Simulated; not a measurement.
# ZrCl (doublet): correlated methods under varied settings

What do other methods and options give for ZrCl (doublet) at this geometry, and how long do they take?

The runs use an electronic-structure code, Gaussian basis; the settings change from run to run.

25 further runs of the same task are left out: 11 for a known fault of the program, 4 that didn't finish, 10 set aside as unsound or not needed.

## 1. What is computed

The geometry is a PBE0/def2-TZVP stationary point (not a proven minimum) of the parent state, kept for this charge and spin. No spin-orbit coupling is included. Elements past krypton take def2 core potentials.

2 atoms, charge 0, spin multiplicity 2.

Atoms are counted from 1 here; the program's logs count them from 0.

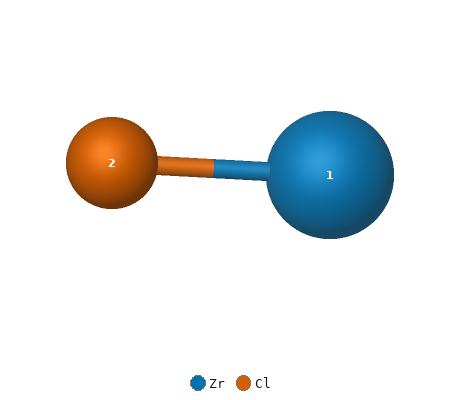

The geometry (zirconium blue, chlorine orange); atoms are numbered from 1 in the order of the file.

## 2. BCCD(T) on ROHF/def2-SVP

in.yaml reads:

```yaml
crystal:
  periodic: [false, false, false]
  atoms:
    - {symbol: Zr, position_ang: [0.000000, 0.000000, 0.000000]}
    - {symbol: Cl, position_ang: [0.000000, 0.000000, 2.344575]}
basis:
  gaussian: {orbitals: def2-SVP}
magnetization: {spin_polarized: false, initial_magnetization: 1}
correlation: {method: bccd_t, electrons: outside_noble_gas, diis_vectors: 4}
```

The run is started by

```console
$ dft run in.yaml --threads 1 --pin off --events-out ev --progress --plain --max-ram 2393MiB
```

Standard output, shortened:

```text
Functional definition: HF
  name "HF"
  cite "Fock, Z. Phys. 61, 126 (1930) doi:10.1007/BF01340294"
  parent pbe
[...]
488 factors; integrals over basis functions are off by at most 1.1e-3 eV
[...]
mean field -13765.31047347 eV, -505.8658294376 hartree, gradient 2.2e-6 eV, S^2 0.750000; 22 other end points of the search recorded, 0 dependent functions left out
[...]
determinant -13765.31047347 eV, -505.8658294376 hartree, with singles and doubles -13771.09998077 eV, -506.0785899064 hartree
determinant -13764.84623506 eV, -505.8487689905 hartree, with singles and doubles -13770.63785966 eV, -506.0616072690 hartree
determinant -13764.52467634 eV, -505.8369519254 hartree, with singles and doubles -13769.98232611 eV, -506.0375168554 hartree
determinant -13764.52251796 eV, -505.8368726067 hartree, with singles and doubles -13769.95492356 eV, -506.0365098303 hartree
determinant -13764.19025567 eV, -505.8246621928 hartree, with singles and doubles -13769.99798186 eV, -506.0380921936 hartree
determinant -13763.61154586 eV, -505.8033949993 hartree, with singles and doubles -13769.28930985 eV, -506.0120489775 hartree
determinant -13763.22517034 eV, -505.7891959609 hartree, with singles and doubles -13768.64940827 eV, -505.9885330281 hartree
determinant -13763.16961589 eV, -505.7871543724 hartree, with singles and doubles -13768.62184520 eV, -505.9875201041 hartree
determinant -13762.77508888 eV, -505.7726557722 hartree, with singles and doubles -13768.32367169 eV, -505.9765624298 hartree
determinant -13762.65496508 eV, -505.7682413040 hartree, with singles and doubles -13768.08303148 eV, -505.9677190651 hartree
determinant -13762.21436221 eV, -505.7520494472 hartree, with singles and doubles -13767.73749079 eV, -505.9550206788 hartree
determinant -13765.31047347 eV, -505.8658294376 hartree, with singles and doubles -13771.11461213 eV, -506.0791275990 hartree
determinant -13764.84623506 eV, -505.8487689905 hartree, with singles and doubles -13770.63773606 eV, -506.0616027266 hartree
[...]
unrestricted determinant -13765.73020107 eV, -505.8812541422 hartree, S^2 1.4246
9 core orbitals not correlated: weight in the atoms' cores, before any rotation towards them, 0.993 or more for the frozen orbitals, at most 0.005 for the correlated occupied ones
reference -13765.31047347 eV, -505.8658294376 hartree; 6, 5 occupied and 34, 35 virtual orbitals, 488 factors
second order -5.09231728 eV of doubles, -0.01122661 eV of singles
cycle   1  -5.79130677 eV  change    1.3e-2 eV  update   1.4e-2
[...]
cycle  21  -5.79028077 eV  change    9.8e-6 eV  update   1.3e-5
perturbative correction -0.22341590 eV, -0.0082103829 hartree
Total energy: -13771.32417015 eV, -506.0868287141 hartree
```

Run time: 23 s. Hardware: 1 thread of Arm Neoverse V1, shared host.

From the report: correlation -6.0137 eV; largest double amplitude 0.10.

## 3. CCSD(T) on ROHF/def2-SVP

in.yaml: that of step 2 with these lines changed.

```diff
@@ -8,2 +8,5 @@
 magnetization: {spin_polarized: false, initial_magnetization: 1}
-correlation: {method: bccd_t, electrons: outside_noble_gas, diis_vectors: 4}
+correlation: {method: ccsd_t, electrons: outside_noble_gas}
+accuracy: high
+scf: {lower_state_search: off}
+output: {forces: true}
```

Same command.

Standard output, shortened:

```text
Functional definition: HF
  name "HF"
  cite "Fock, Z. Phys. 61, 126 (1930) doi:10.1007/BF01340294"
  parent pbe
[...]
907 factors; integrals over basis functions are off by at most 3.9e-9 eV
[...]
mean field -13765.31052544 eV, -505.8658313475 hartree, gradient 2.1e-8 eV, S^2 0.750000; 0 other end points of the search recorded, 0 dependent functions left out
9 core orbitals not correlated: weight in the atoms' cores, before any rotation towards them, 0.993 or more for the frozen orbitals, at most 0.005 for the correlated occupied ones
reference -13765.31052544 eV, -505.8658313475 hartree; 6, 5 occupied and 34, 35 virtual orbitals, 907 factors
second order -5.09233422 eV of doubles, -0.01122664 eV of singles
cycle   1  -5.48235960 eV  change   -3.8e-1 eV  update   9.5e-2
[...]
cycle  46  -5.80413719 eV  change  -1.4e-10 eV  update  4.5e-10
perturbative correction -0.20651379 eV, -0.0075892419 hartree
[...]
Total energy: -13771.32117643 eV, -506.0867186972 hartree
Atom 0 at     0.000000     0.000000     0.000000 Å, force     0.000000     0.000000     0.493417 eV/Å
Atom 1 at     0.000000     0.000000     2.344575 Å, force    -0.000000    -0.000000    -0.493417 eV/Å
Dipole moment:    -0.000000    -0.000000    -0.321028 e Å
Checks for a lower state left out: starts, cluster_reference, orbital_swaps, neighbouring_geometries, increment
```

Wall time 13 s (1 thread of Arm Neoverse V1, shared host).

From the report: correlation -6.0107 eV; T1 0.038; largest double amplitude 0.11.

## 4. NEVPT2(3,2)/def2-SVP

in.yaml reads:

```yaml
crystal:
  periodic: [false, false, false]
  atoms:
    - {symbol: Zr, position_ang: [0.000000, 0.000000, 0.000000]}
    - {symbol: Cl, position_ang: [0.000000, 0.000000, 2.344575]}
basis:
  gaussian: {orbitals: def2-SVP}
magnetization: {spin_polarized: false, initial_magnetization: 1}
correlation: {method: sc_nevpt2, electrons: outside_noble_gas, active_space: {window: {electrons: 3, orbitals: 2}}}
```

Launched as before.

Standard output, shortened:

```text
Functional definition: HF
  name "HF"
  cite "Fock, Z. Phys. 61, 126 (1930) doi:10.1007/BF01340294"
  parent pbe
[...]
488 factors; integrals over basis functions are off by at most 1.1e-3 eV
[...]
mean field -13765.31047347 eV, -505.8658294376 hartree, gradient 2.2e-6 eV, S^2 0.750000; 17 other end points of the search recorded, 0 dependent functions left out
reference -13765.31047347 eV, -505.8658294376 hartree; 15, 14 occupied and 34, 35 virtual orbitals, 488 factors
state -13765.31047347 eV, -505.8658294376 hartree
state -13765.31047347 eV, -505.8658294376 hartree; corrected -13770.26062646 eV, -506.0477442045 hartree
WARN: 1 active orbitals are nearly empty or full. The corrections depend on them more than the energy does, and are more stable in an active space without them
Total energy: -13770.26062646 eV, -506.0477442045 hartree
```

Run time: 8 s. Hardware: 1 thread of Arm Neoverse V1, shared host.

From the report: 2 determinants; active occupations 2.00, 1.00. The report marks this result as in doubt.

## 5. BCCD on UHF/def2-SVP

in.yaml reads:

```yaml
crystal:
  periodic: [false, false, false]
  atoms:
    - {symbol: Zr, position_ang: [0.000000, 0.000000, 0.000000]}
    - {symbol: Cl, position_ang: [0.000000, 0.000000, 2.344575]}
basis:
  gaussian: {orbitals: def2-SVP}
magnetization: {spin_polarized: true, initial_magnetization: 1}
correlation: {method: bccd, electrons: outside_noble_gas, diis_vectors: 1}
output: {forces: true}
```

The command is unchanged.

Standard output, shortened:

```text
Functional definition: HF
  name "HF"
  cite "Fock, Z. Phys. 61, 126 (1930) doi:10.1007/BF01340294"
  parent pbe
[...]
488 factors; integrals over basis functions are off by at most 1.1e-3 eV
[...]
mean field -13765.73020107 eV, -505.8812541422 hartree, gradient 9.8e-6 eV, S^2 1.424570; 51 other end points of the search recorded, 0 dependent functions left out
determinant -13765.73020107 eV, -505.8812541422 hartree, with singles and doubles -13771.10854920 eV, -506.0789047905 hartree
determinant -13765.47353585 eV, -505.8718218694 hartree, with singles and doubles -13770.78098367 eV, -506.0668669795 hartree
determinant -13765.38584153 eV, -505.8685991625 hartree, with singles and doubles -13770.71061902 eV, -506.0642811260 hartree
determinant -13765.28130544 eV, -505.8647575320 hartree, with singles and doubles -13771.05871480 eV, -506.0770734101 hartree
[...]
determinant -13765.27098020 eV, -505.8643780865 hartree, with singles and doubles -13770.66181842 eV, -506.0624877370 hartree
determinant -13764.90300766 eV, -505.8508553450 hartree, with singles and doubles -13770.66952732 eV, -506.0627710340 hartree
9 core orbitals not correlated: weight in the atoms' cores, before any rotation towards them, 0.992 or more for the frozen orbitals, at most 0.006 for the correlated occupied ones
reference -13765.73020107 eV, -505.8812541422 hartree; 6, 5 occupied and 34, 35 virtual orbitals, 488 factors
second order -4.68240257 eV of doubles, -0.00000000 eV of singles
cycle   1  -5.45041580 eV  change   -2.2e-2 eV  update   3.9e-2
[...]
cycle  34  -5.40506088 eV  change   -2.0e-8 eV  update   4.8e-8
[...]
Total energy: -13771.13526195 eV, -506.0798864659 hartree
Atom 0 at     0.000000     0.000000     0.000000 Å, force     0.000000    -0.000000     0.440456 eV/Å
Atom 1 at     0.000000     0.000000     2.344575 Å, force    -0.000000     0.000000    -0.440456 eV/Å
Dipole moment:    -0.000000     0.000000    -0.376310 e Å
```

Run time: 56 s. Hardware: 1 thread of Arm Neoverse V1, shared host.

From the report: ⟨S²⟩ of the determinant 1.425 (pure doublet: 0.75); correlation -5.4051 eV; largest double amplitude 0.11. The determinant is far from a pure spin state, so its energy mixes those of several spin states (harmless only where they are near-degenerate, as at dissociation).

## 6. CCSD(T) on UHF/def2-SVP

in.yaml reads:

```yaml
crystal:
  periodic: [false, false, false]
  atoms:
    - {symbol: Zr, position_ang: [0.000000, 0.000000, 0.000000]}
    - {symbol: Cl, position_ang: [0.000000, 0.000000, 2.344575]}
basis:
  gaussian: {orbitals: def2-SVP, fitting: {mean_field: def2-universal-jkfit}}
magnetization: {spin_polarized: true, initial_magnetization: 1}
correlation: {method: ccsd_t, electrons: valence, diis_vectors: 2}
```

Launched as before.

Standard output, shortened:

```text
Functional definition: HF
  name "HF"
  cite "Fock, Z. Phys. 61, 126 (1930) doi:10.1007/BF01340294"
  parent pbe
[...]
383 factors; integrals over basis functions are off by at most 3.0e-2 eV
[...]
mean field -13765.72979610 eV, -505.8812392600 hartree, gradient 2.2e-6 eV, S^2 1.424565; 52 other end points of the search recorded, 0 dependent functions left out
determinant -13765.72979610 eV, -505.8812392600 hartree, with singles and doubles -13774.69902661 eV, -506.2108524016 hartree
determinant -13765.47310469 eV, -505.8718060247 hartree, with singles and doubles -13774.36981938 eV, -506.1987542589 hartree
determinant -13765.38540529 eV, -505.8685831311 hartree, with singles and doubles -13774.28190645 eV, -506.1955235185 hartree
determinant -13765.28090251 eV, -505.8647427249 hartree, with singles and doubles -13774.64564687 eV, -506.2088907323 hartree
[...]
determinant -13765.47310469 eV, -505.8718060247 hartree, with singles and doubles -13774.39715202 eV, -506.1997587150 hartree
determinant -13765.38540529 eV, -505.8685831311 hartree, with singles and doubles -13774.53972430 eV, -506.2049981498 hartree
determinant -13765.28090251 eV, -505.8647427249 hartree, with singles and doubles -13774.71190841 eV, -506.2113257988 hartree
determinant -13764.90262485 eV, -505.8508412770 hartree, with singles and doubles -13774.35684800 eV, -506.1982775697 hartree
5 core orbitals not correlated: weight in the atoms' cores, before any rotation towards them, 1.000 or more for the frozen orbitals, at most 0.000 for the correlated occupied ones
reference -13765.72979610 eV, -505.8812392600 hartree; 10, 9 occupied and 34, 35 virtual orbitals, 383 factors
second order -8.20615699 eV of doubles, -0.00000000 eV of singles
cycle   1  -9.02095549 eV  change    2.8e-7 eV  update   3.4e-6
perturbative correction -0.31774929 eV, -0.0116770711 hartree
Total energy: -13775.06850088 eV, -506.2244303307 hartree
```

Run time: 63 s. Hardware: 1 thread of Arm Neoverse V1, shared host.

From the report: ⟨S²⟩ of the determinant 1.425 (pure doublet: 0.75); correlation -9.3387 eV; T1 0.070; largest double amplitude 0.10. The determinant is far from a pure spin state, so its energy mixes those of several spin states (harmless only where they are near-degenerate, as at dissociation).

## 7. All runs side by side

 † marks a result that the program doubts.

| level | correlated | functions | energy (eV) | time |
| --- | --- | --- | --- | --- |
| BCCD(T) on ROHF/def2-SVP | outside noble gas | 49 | -13771.3242 | 23 s |
| CCSD(T) on ROHF/def2-SVP | outside noble gas | 49 | -13771.3212 | 13 s |
| NEVPT2(3,2)/def2-SVP † | outside noble gas | 49 | -13770.2606 | 8 s |
| BCCD on UHF/def2-SVP | outside noble gas | 49 | -13771.1353 | 56 s |
| CCSD(T) on UHF/def2-SVP | valence | 49 | -13775.0685 | 63 s |

## 8. What came out

| quantity | value |
| --- | --- |
| runs | 5 |
| quickest | NEVPT2(3,2)/def2-SVP †, 8 s |
| slowest | CCSD(T) on UHF/def2-SVP, 63 s |

What this shows: Total energies in different bases, with other cores or another treatment of relativity can't be set against each other. CCSD(T) on UHF/def2-SVP took 8 times as long as NEVPT2(3,2)/def2-SVP †; the jobs differ in more than the method.
